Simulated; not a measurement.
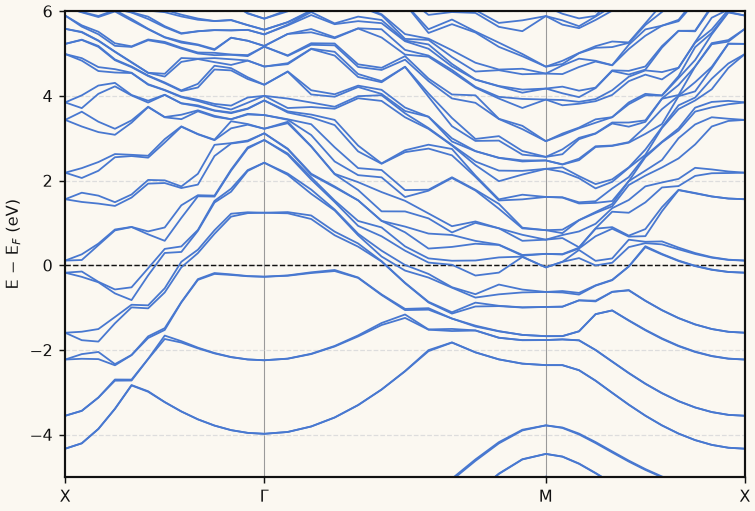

Band structure. Energies are counted from the Fermi level.

This input was run:

```
crystal:
  lattice:
    - [3.6936144371, 0.0, 0.0]
    - [0.0, 3.6936144371, 0.0]
    - [0.0, 0.0, 24.2340360926]
  atoms:
    - { symbol: Tl, position: [0.5, 0.5, 0.3071083666] }
    - { symbol: Mg, position: [0.0, 0.0, 0.3854002054] }
    - { symbol: Tl, position: [0.5, 0.5, 0.4622893677] }
    - { symbol: Mg, position: [0.0, 0.0, 0.5373973177] }
    - { symbol: Tl, position: [0.5, 0.5, 0.6190436977] }
    - { symbol: Mg, position: [0.0, 0.0, 0.6887610449] }
basis:
  ecutwfc: 420
kpoints:
  mp_grid: { grid: [9, 9, 1] }
  band_path:
    path: [[0.5, 0, 0], [0, 0, 0], [0.5, 0.5, 0], [0.5, 0, 0]]
    npoints: 12
hamiltonian:
  xc: pbe
scf:
  occupations: { method: gaussian, width: 0.1 }
  n_extra_bands: 36
output:
  forces: true
  eigenvalues: true
  populations: true
  fatbands: true
  write_density: true
  write_potential: true
  elf: true
  volumetric_format: npy
magnetization:
  noncollinear: true
  spin_orbit: true
efield:
  axis: 3
  dipole_correction: true
  ramp_width: 0.04
```

Launched with:
```bash
dft run input.yaml --threads 2 --pin off --max-ram 5632MiB --backend cpu --events-out ev --progress --plain --runs-dir out
```

> Metal, semiconductor or insulator?

A metal: bands cross the Fermi level along this path.

> On which lines of the path do bands cross the Fermi level?

Bands cross the Fermi level on every line of the path.

> Which levels at X lie nearest to the Fermi level?

At X the nearest levels lie 0.18 eV below and 0.11 eV above the Fermi level.

Timing: the PBE single point with spin-orbit coupling behind this (6 atoms in its input) took 6.4 min on 2 threads of Arm Neoverse V1, with a peak memory of 2.1 GiB. The host was shared with other jobs. The program was a development build.
